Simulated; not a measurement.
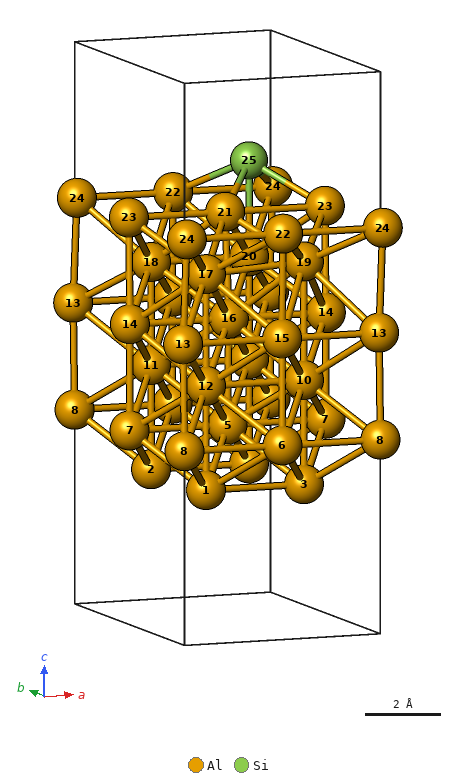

The structure (ball-and-stick view of the cell of the calculation, with the vacuum cut short, seen slightly off an axis; atoms are numbered from 1 in the order of the input).

Run report: Al₂₄Si, single-point calculation

The run: single-point calculation of Al₂₄Si (slab, 25 atoms in the cell). Method and program: DFT, PBEsol, dispersion d3bj, plane waves, PAW, no spin polarisation.

The structure derives from an entry of the Crystallography Open Database. Figures and captions count atoms from 1; the log counts them from 0 in places.

Log:
```
Warning: the atoms were moved onto the symmetric positions of the space group found under crystal.symmetry.tolerance 1.0e-5 (fractional; no operation is sought that the atoms, as they stand in a round, miss by more than twice it, and no atom is moved by as much as it), and the run uses the moved positions. Before a round's move an operation carried an atom to 3.72e-5 Å from where it should land, the largest such distance. Atom 24 (counting from 0) moved farthest, by 2.59e-5 Å; the longest move in fractions of the cell, of whichever atom, is 0.32 of the tolerance, in 1 round. To run the atoms as typed, lower crystal.symmetry.tolerance until the operations that they miss are no longer found, or set crystal.symmetry.detect: false (a key that needs symmetry detection or time reversal refuses this as the deck is read). The positions used, in the order of the run's atom list: position: [0.24999999999999997, 0.25000000000000006, 0.3264142373]; position: [0.24999999999999997, 0.75, 0.3264142373]; position: [0.75, 0.25000000000000006, 0.3264142373]; position: [0.75, 0.75, 0.3264142373]; position: [0.49999999999999994, 0.5, 0.3804878724]; position: [0.49999999999999994, 2.841477900682957e-17, 0.3804878724]; position: [-3.710573409235272e-17, 0.5, 0.3804878724]; position: [-3.710573409235272e-17, 2.841477900682957e-17, 0.3804878724]; position: [0.75, 0.75, 0.4345615075]; position: [0.75, 0.25000000000000006, 0.4345615075]; position: [0.24999999999999997, 0.75, 0.4345615075]; position: [0.24999999999999997, 0.25000000000000006, 0.4345615075]; position: [-0.002517658900000014, 0.007970584425000019, 0.49117140675000004]; position: [-0.002517658900000063, 0.492029415575, 0.49117140675000004]; position: [0.5025176589, 0.007970584425000019, 0.49117140675000004]; position: [0.5025176589, 0.492029415575, 0.49117140675000004]; position: [0.24999999999999997, 0.25000000000000006, 0.550485584]; position: [0.24999999999999997, 0.75, 0.5414923012]; position: [0.75, 0.25000000000000006, 0.5575118705]; position: [0.75, 0.75, 0.5412146991]; position: [0.49557108122499993, 0.5135672466500001, 0.60085448205]; position: [0.49557108122499993, -0.013567246649999955, 0.60085448205]; position: [0.004428918774999969, 0.5135672466500001, 0.60085448205]; position: [0.004428918774999969, -0.013567246649999936, 0.60085448205]; position: [0.75, 0.75, 0.6409732212];
Engine: dft, x86_64-unknown-linux-gnu
Pseudopotentials: kind: paw
Pseudopotential: Al, paw, valence charge 3, recommended cutoff 420 eV (normal), Al.paw
Pseudopotential: Si, paw, valence charge 4, recommended cutoff 420 eV (normal), Si.paw
Functional definition: PBEsol
  exchange = pbesol_x
  correlation = pbesol_c
Crystal: 25 atoms, lattice volume = 1168.303 Å³
Basis set: ecut = 420 eV, 22887 PW (Γ), exchange–correlation on 80×108×360 points (8 copies of the dense FFT grid, shifted against one another)
Bands: 63, of which v1, the nominal top of the filled ones, is band 38 counted from 1 (37 counted from 0)
Symmetry: 4 space group operations
Space group: Pmm2 (ITA 25), of the structure as read, at distance tolerance 1.1e-4 Å
k-points: 9 of 20
Non-local potential: Al, projectors of the file, l = 0: 2, l = 1: 2, l = 2: 1
Non-local potential: Si, projectors of the file, l = 0: 2, l = 1: 2, l = 2: 2
PAW form: soft (Blöchl's): semilocal exchange-correlation on the pseudo side does not see the compensation charge
PAW frozen core: Al, regenerated for the run's functional, and the local potential with it (the file was generated under x = pbe(κ = 0.804, μ = 0.2195149727645171), c = pbe(β = 0.06672455060314922))
PAW frozen core: Si, regenerated for the run's functional, and the local potential with it (the file was generated under x = pbe(κ = 0.804, μ = 0.2195149727645171), c = pbe(β = 0.06672455060314922))
PAW one-centre angular grid: Al, 110 points (default); XC on 64 Gauss nodes
PAW one-centre angular grid: Si, 110 points (default); XC on 64 Gauss nodes
Initial density: superposition of atomic densities (neutral atoms: chi_scale 0, normalization atom), corrected by the library's trained network
Initial wavefunctions: pseudopotential atomic-orbital guess
Functional: x = pbesol(κ = 0.804, μ = 0.12345679012345678), c = pbesol(β = 0.046)
SCF iter   1: F=—  HF=-13209.676083 eV  |F-HF|=—  |Δ(HF+E_count)|=         —  Δρ=1.67e-3  dr2=1.32e-1  ethr=1.77e-3  p=-0.075 e·Å  D=-1.16e-2 V/Å  ΔV_dip=0.30 eV  dr2_dipole=2.08e-2  V_vac-E_F(+/−)=4.32/4.02 eV  ⟨swp⟩=10.3  Hψ=3635  notcnv=0  defer=10
efield: sawtooth ramp at fractional position 0.9637 (placed from the atoms, in the widest stretch of the axis that holds none; the zero of the levels goes with the place), width 0.0400; the density the first Hamiltonian is built on has a dipole p = -0.075 e·Å; the dipole correction subtracts the counter field D = -1.16e-2 V/Å, which shifts the + side's vacuum level by +0.30 eV against the − side's; the planar-averaged density in the ramp window peaks in size at 3.2e-6 e/Å³
preconditioner: auto → LDOS  [metal: Δε(μ)=0.039 eV  Ē_g=6.283 eV  σ=0.100 eV  W_gap=0.22  n_scr=108 (ndim 8)  ℏωp=9.5 eV  f_vac=0.535  D(μ)=12.49/eV (n_scr^D=54)  β→1.0]
SCF iter   2: F=—  HF=-13209.667650 eV  |F-HF|=—  |Δ(HF+E_count)|=   8.43e-3  Δρ=5.86e-4  dr2=1.30e-2  ethr=1.73e-4  p=-0.074 e·Å  D=-1.14e-2 V/Å  ΔV_dip=0.30 eV  dr2_dipole=1.39e-3  V_vac-E_F(+/−)=4.32/4.02 eV  ⟨swp⟩=2.6  Hψ=963  notcnv=0  defer=39
SCF iter   3: F=—  HF=-13209.667543 eV  |F-HF|=—  |Δ(HF+E_count)|=   1.07e-4  Δρ=2.36e-4  dr2=3.00e-3  ethr=1.71e-5  p=-0.077 e·Å  D=-1.19e-2 V/Å  ΔV_dip=0.31 eV  dr2_dipole=4.83e-4  V_vac-E_F(+/−)=4.34/4.03 eV  ⟨swp⟩=2.0  Hψ=715  notcnv=0  defer=39
SCF iter   4: F=—  HF=-13209.667198 eV  |F-HF|=—  |Δ(HF+E_count)|=   3.45e-4  Δρ=6.88e-5  dr2=2.99e-4  ethr=3.94e-6  p=-0.075 e·Å  D=-1.17e-2 V/Å  ΔV_dip=0.30 eV  dr2_dipole=5.08e-5  V_vac-E_F(+/−)=4.33/4.03 eV  ⟨swp⟩=2.4  Hψ=860  notcnv=0  defer=39
SCF iter   5: F=—  HF=-13209.667183 eV  |F-HF|=—  |Δ(HF+E_count)|=   1.51e-5  Δρ=2.25e-5  dr2=3.64e-5  ethr=3.93e-7  p=-0.076 e·Å  D=-1.18e-2 V/Å  ΔV_dip=0.31 eV  dr2_dipole=1.12e-5  V_vac-E_F(+/−)=4.33/4.03 eV  ⟨swp⟩=2.3  Hψ=707  notcnv=0  defer=39
SCF iter   6: F=—  HF=-13209.667449 eV  |F-HF|=—  |Δ(HF+E_count)|=   2.65e-4  Δρ=8.18e-6  dr2=2.21e-6  ethr=4.79e-8  p=-0.076 e·Å  D=-1.17e-2 V/Å  ΔV_dip=0.31 eV  dr2_dipole=4.29e-8  V_vac-E_F(+/−)=4.33/4.03 eV  ⟨swp⟩=2.4  Hψ=733  notcnv=0  defer=39
SCF iter   7: F=—  HF=-13209.667449 eV  |F-HF|=—  |Δ(HF+E_count)|=   8.25e-7  Δρ=2.08e-6  dr2=1.44e-7  ethr=2.90e-9  p=-0.076 e·Å  D=-1.17e-2 V/Å  ΔV_dip=0.31 eV  dr2_dipole=6.64e-9  V_vac-E_F(+/−)=4.33/4.03 eV  ⟨swp⟩=2.4  Hψ=827  notcnv=0  defer=39
SCF iter   8: F=-13209.667450 eV  HF=-13209.667450 eV  |F-HF|=1.99e-8  |Δ(HF+E_count)|=   7.53e-8  Δρ=5.87e-7  dr2=1.01e-8  ethr=1.32e-10  p=-0.076 e·Å  D=-1.17e-2 V/Å  ΔV_dip=0.31 eV  dr2_dipole=1.74e-11  V_vac-E_F(+/−)=4.33/4.03 eV  ⟨swp⟩=27.3  Hψ=3935  notcnv=0
SCF 1 converged in 8 iterations: F = -13209.667450 eV  dr2 = 1.01e-8
  greatest PAW one-centre occupation: 0.683 electrons in one spin orbital (limit 2), on the Si atom at site 24 (counted from 0), in its partial waves of l = 0
```

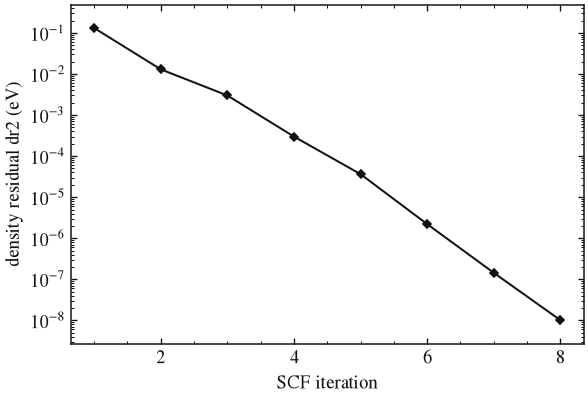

Convergence of the self-consistent field: density residual dr2 against the SCF iteration. The residual falls at every step.

```
SCF converged after 8 iterations
Free energy (F): -13209.667450 eV
Harris-Foulkes:  -13209.667450 eV  (|F-HF|=1.99e-8)
Internal energy: -13209.603845 eV  (E = F + TS)
E sigma→0 (E₀):  -13209.635647 eV
Entropy (-TS):   -0.063605 eV (-2.544 meV/atom)
Fermi energy:    0.143438 eV
Dipole field:    D = -0.011725 V/Å  (p = -0.075699 e·Å, saw-weighted, corrected)
Work function:   Φ+ = 4.3326 eV   Φ− = 4.0273 eV
Levels:          The Fermi level and band energies are counted from a zero that moves with the ramp; work functions are not
--- Per-component energies (eV) ---
  E_band       = -314.711920
  E_kinetic    = 570.472377
  E_local      = -20914.321110  (includes V_loc(G=0)·N_el)
  E_nonlocal   = 279.884960
  E_hartree    = 10284.376951
  E_xc         = -988.035703
  E_vxc        = -730.156647  (∫ρ·V_xc dr)
  E_paw        = -11411.729276  (= ΣΔE_a)
  E_vpaw       = -89.094543  (= ΣTr[D̂ρ^β])
  E_aug_tail   = -0.000051  (compensation charges beyond the density's cutoff)
  E_efield     = 0.000444  (sawtooth field / dipole correction)
  E_vefield    = -0.250337  (∫n·V_field dr)
  E_ewald      = 8974.913585
  E_disp       = -5.656920  (pairwise vdW)
  E_core_change = 0.490897  (= ΣΔE_core)
  E_smearing   = -0.063605  (= −TS)
  E_closure    = 0.000000  (closes the sum)
  Σ components = -13209.667450   (vs F -13209.667450, Δ=0.00e0)
--- Forces (eV/Å), atoms counted from 1 ---
  atom   1  Al     0.00000000     0.00000000     0.17852312
  atom   2  Al     0.00000000     0.00000000     0.20584500
  atom   3  Al     0.00000000     0.00000000     0.17713715
  atom   4  Al     0.00000000     0.00000000     0.04323121
  atom   5  Al    -0.00975148     0.05133951    -0.19348926
  atom   6  Al    -0.00975148    -0.05133951    -0.19348926
  atom   7  Al     0.00975148     0.05133951    -0.19348926
  atom   8  Al     0.00975148    -0.05133951    -0.19348926
  atom   9  Al     0.00000000     0.00000000    -0.06903043
  atom  10  Al     0.00000000     0.00000000     0.34956278
  atom  11  Al     0.00000000     0.00000000     0.05680153
  atom  12  Al     0.00000000     0.00000000     0.08920373
  atom  13  Al     0.00366315    -0.00024102    -0.00831863
  atom  14  Al     0.00366315     0.00024102    -0.00831863
  atom  15  Al    -0.00366315    -0.00024102    -0.00831863
  atom  16  Al    -0.00366315     0.00024102    -0.00831863
  atom  17  Al     0.00000000     0.00000000     0.01232769
  atom  18  Al     0.00000000     0.00000000    -0.00210877
  atom  19  Al     0.00000000     0.00000000    -0.02750343
  atom  20  Al     0.00000000     0.00000000     0.03494409
  atom  21  Al     0.01567367     0.01992590    -0.03397067
  atom  22  Al     0.01567367    -0.01992590    -0.03397067
  atom  23  Al    -0.01567367     0.01992590    -0.03397067
  atom  24  Al    -0.01567367    -0.01992590    -0.03397067
  atom  25  Si     0.00000000     0.00000000    -0.10582278
  max |Σ_I F_I| component: 3.38e-6 eV/Å
--- Band table (eV; the first three rows and the last of 9) ---
  k-point 0: bands = ["-10.8239", "-9.8752", "-8.5861", "-8.4882", "-8.3416", "-7.3743", "-7.3733", "-6.6542", "-6.2208", "-6.1656", "-5.5389", "-5.2555", "-5.1597", "-5.0610", "-4.3591", "-4.1909", "-4.1483", "-3.7886", "-3.7737", "-3.5273", "-3.3689", "-3.1668", "-3.0740", "-3.0310", "-2.9665", "-2.6269", "-2.6103", "-2.4006", "-1.9709", "-1.9034", "-1.7476", "-1.2993", "-1.1326", "-1.0913", "-0.8832", "-0.6317", "-0.5287", "-0.3703", "-0.2821", "0.2375", "0.3499", "0.4132", "0.6401", "1.1711", "1.1956", "1.3576", "1.6311", "1.6882", "1.8043", "1.8654", "2.0561", "2.0962", "2.3931", "2.6283", "2.8051", "2.8998", "3.0369", "3.0814", "3.4382", "3.5157", "3.6490", "3.6865", "3.9831"]
  k-point 1: bands = ["-10.6851", "-9.8127", "-9.4186", "-8.6101", "-8.0300", "-7.1903", "-6.8558", "-6.4269", "-6.0827", "-6.0265", "-5.6454", "-5.1006", "-5.0275", "-4.8767", "-4.8704", "-4.7130", "-4.3855", "-3.9054", "-3.8842", "-3.8099", "-3.3948", "-3.1466", "-3.0773", "-2.9619", "-2.7057", "-2.7029", "-2.5344", "-2.1886", "-2.1666", "-1.9027", "-1.7540", "-1.5124", "-1.1996", "-1.1121", "-0.6811", "-0.5626", "-0.2028", "0.0580", "0.2443", "0.4482", "0.4506", "0.5157", "0.5794", "0.5994", "0.7836", "1.1813", "1.4186", "1.5761", "1.6242", "1.6864", "1.8712", "1.9783", "2.0638", "2.1313", "2.6602", "2.8923", "3.0095", "3.0688", "3.3979", "3.5150", "3.7167", "3.9359", "4.1097"]
  k-point 2: bands = ["-10.3611", "-10.1532", "-9.4885", "-8.9643", "-8.0244", "-7.0948", "-6.1801", "-5.7216", "-5.6999", "-5.6911", "-5.6115", "-5.6112", "-5.5746", "-4.9050", "-4.6979", "-4.6056", "-4.5284", "-4.4495", "-4.4447", "-4.4259", "-3.7949", "-3.0799", "-2.9049", "-2.8043", "-2.6037", "-2.5925", "-2.5036", "-2.3081", "-1.4946", "-1.4494", "-1.2737", "-1.2159", "-1.2088", "-1.1992", "-0.6297", "-0.4582", "-0.1617", "-0.0874", "-0.0808", "-0.0582", "-0.0353", "0.0533", "0.1202", "0.2176", "0.8492", "1.3476", "1.3791", "1.3975", "1.8707", "1.9902", "2.0291", "2.0509", "2.1743", "2.4462", "2.5801", "2.8431", "3.2326", "3.3328", "3.4032", "3.5425", "3.8967", "4.0084", "4.1468"]
  k-point 8: bands = ["-9.7036", "-9.4145", "-9.0297", "-8.5089", "-8.4973", "-8.2310", "-7.8164", "-7.3230", "-7.0535", "-6.3695", "-5.9405", "-5.4709", "-5.0039", "-4.9554", "-4.9441", "-4.2492", "-4.0854", "-4.0252", "-3.8124", "-3.7965", "-3.7077", "-3.2359", "-2.9447", "-2.9318", "-2.7586", "-2.1200", "-2.0286", "-1.6370", "-1.5927", "-1.4607", "-1.3757", "-1.1549", "-1.0907", "-0.8270", "-0.6974", "-0.5044", "0.0152", "0.3242", "0.5362", "0.6457", "0.7598", "0.8474", "1.2551", "1.4496", "1.4622", "1.5971", "1.6989", "2.0912", "2.1065", "2.3790", "2.4097", "2.7855", "2.8576", "2.8786", "3.1186", "3.3051", "3.5243", "3.6863", "3.6942", "3.8097", "3.9292", "4.0093", "4.0918"]
```

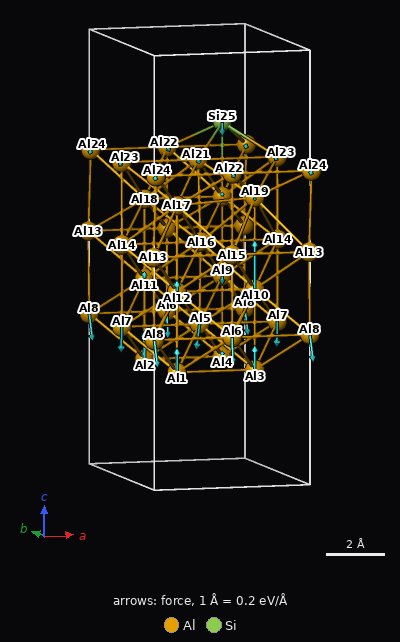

Forces on the atoms as teal arrows (ball-and-stick view of the cell of the calculation, with the vacuum cut short, seen slightly off an axis; atoms are numbered from 1 in the order of the input); the smallest are left out. The largest act on Al10 (0.35 eV/Å); Al2 (0.21 eV/Å); Al5, Al6, Al7, Al8 (0.20 eV/Å); Al1, Al3 (0.18 eV/Å), among others. The geometry is not a stationary point of this energy.

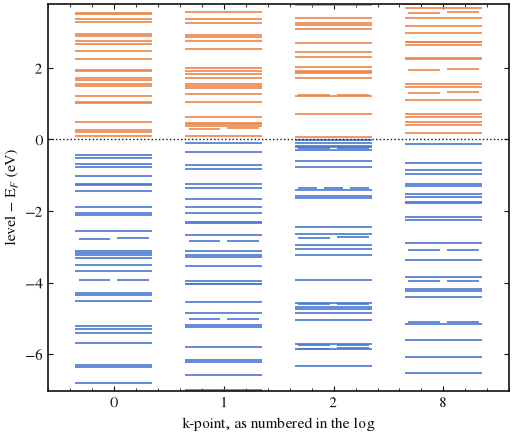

Kohn–Sham levels near the Fermi level (dotted) at the few k-points that the log prints; levels within 0.02 eV of each other stand side by side. The system is metallic on the full mesh.

The run was set up as follows.

The input:
```yaml
crystal:
  lattice:
    - [5.6324246406, 0.0, 0.0]
    - [0.0, 7.9654513158, 0.0]
    - [0.0, 0.0, 26.0405308008]
  atoms:
    - { symbol: Al, position: [0.25, 0.25, 0.3264142373] }
    - { symbol: Al, position: [0.25, 0.75, 0.3264142373] }
    - { symbol: Al, position: [0.75, 0.25, 0.3264142373] }
    - { symbol: Al, position: [0.75, 0.75, 0.3264142373] }
    - { symbol: Al, position: [0.5, 0.5, 0.3804878724] }
    - { symbol: Al, position: [0.5, 0.0, 0.3804878724] }
    - { symbol: Al, position: [0.0, 0.5, 0.3804878724] }
    - { symbol: Al, position: [0.0, 0.0, 0.3804878724] }
    - { symbol: Al, position: [0.75, 0.75, 0.4345615075] }
    - { symbol: Al, position: [0.75, 0.25, 0.4345615075] }
    - { symbol: Al, position: [0.25, 0.75, 0.4345615075] }
    - { symbol: Al, position: [0.25, 0.25, 0.4345615075] }
    - { symbol: Al, position: [-0.0025178259, 0.0079714314, 0.4911711541] }
    - { symbol: Al, position: [-0.0025173436, 0.4920304495, 0.4911716045] }
    - { symbol: Al, position: [0.5025179758, 0.007971614, 0.4911712066] }
    - { symbol: Al, position: [0.5025174903, 0.4920302582, 0.4911716618] }
    - { symbol: Al, position: [0.2499995772, 0.2500015598, 0.550485584] }
    - { symbol: Al, position: [0.2499996635, 0.7500026072, 0.5414923012] }
    - { symbol: Al, position: [0.7500000283, 0.2500017839, 0.5575118705] }
    - { symbol: Al, position: [0.7499997014, 0.750001886, 0.5412146991] }
    - { symbol: Al, position: [0.4955701467, 0.5135697612, 0.6008544712] }
    - { symbol: Al, position: [0.4955697749, -0.0135656558, 0.6008545759] }
    - { symbol: Al, position: [0.004427638, 0.5135688354, 0.6008543923] }
    - { symbol: Al, position: [0.0044279587, -0.0135647342, 0.6008544888] }
    - { symbol: Si, position: [0.7500001144, 0.7500032458, 0.6409732212] }
kpoints:
  mp_grid: { grid: [5, 4, 1] }
hamiltonian:
  xc: pbesol
  dispersion: d3bj
scf:
  occupations: { method: gaussian, width: 0.1 }
output:
  forces: true
  eigenvalues: true
efield:
  axis: 3
  dipole_correction: true
  ramp_width: 0.04
```

Launch command:
```bash
dft run input.yaml --threads 4 --pin off --max-ram 10240MiB --backend cpu --events-out ev --progress --plain --runs-dir out
```

Key numbers:

| quantity | value |
| --- | --- |
| outcome | converged |
| electrons treated | 76 |
| free energy | −13209.6674 eV |
| Fermi energy | 0.143 eV |
| gap on the k-point mesh | none (metallic) |
| largest force (length of the vector) | 0.350 eV/Å |
| hardware | 4 threads of Intel Xeon (Sapphire Rapids), 32 GiB of memory available, shared host |
| wall time | 12 s (CPU time 44 s) |
| peak memory | 2 GiB |

Remarks:

Settings chosen away from the usual ones: hamiltonian.xc set to pbesol (from pbe); basis.ecutwfc removed. The program warns: the structure was made exactly symmetric.
